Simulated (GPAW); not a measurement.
# The L₃ absorption edge of Ag: what the core hole does

Silver (Ag) (space group Fm3̄m, No. 225), a = 4.085 Å. Nearest to the absorbing atom are 12 Ag at 2.89 Å. GPAW gave the spectrum, with PBE and dipole transitions into the empty bands. The lines are broadened by a Gaussian of 2.4 eV full width that widens to 3.5 eV at 25 eV.

Both curves are for the same site and scaled to the same mean over the first 20 eV, so a change of the whole doesn't show. Each counts energy from its own Fermi level.

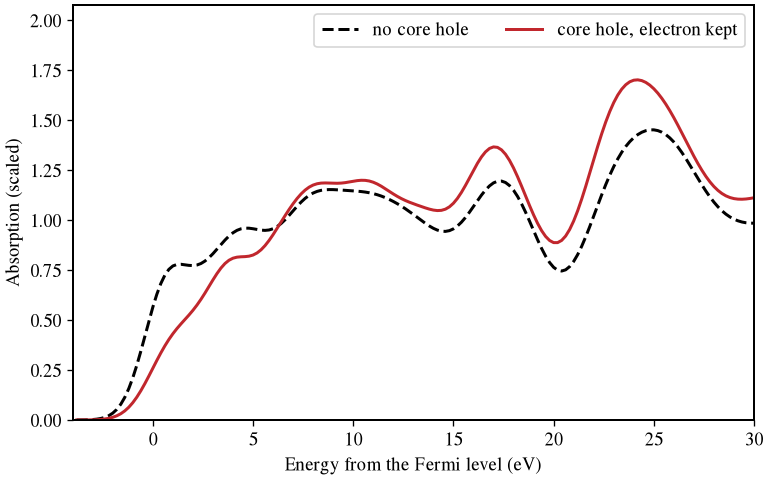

With the hole, the first 6 eV of the scaled curve hold 23 % less weight than without it. Point by point the curves differ by up to 21 % of the greatest height. In a metal the hole can pull levels below the Fermi level, where they fill and no longer absorb. The L₂ edge, which follows at higher energy, isn't included. The holes repeat every 7.1 Å, close enough that they may still act on each other.

Values given without a source come from calculations.

Wall times of the underlying runs (GPAW, PBE, Ag, cutoff 430 eV), all on 4 MPI ranks of Arm Neoverse V2, shared host:

| run | atoms | k-mesh | spectrum's k-mesh | empty bands | core hole | wall time |
| --- | --- | --- | --- | --- | --- | --- |
| SCF | 1 | 10×10×10 | – | – | – | 4.3 s |
| core-level spectrum | 1 | 14×14×14 | 11×11×11 | 14 | – | 6.8 s |
| core-level spectrum | 16 | 4×4×4 | 5×5×5 | 165 | XCH | 4.2 min |
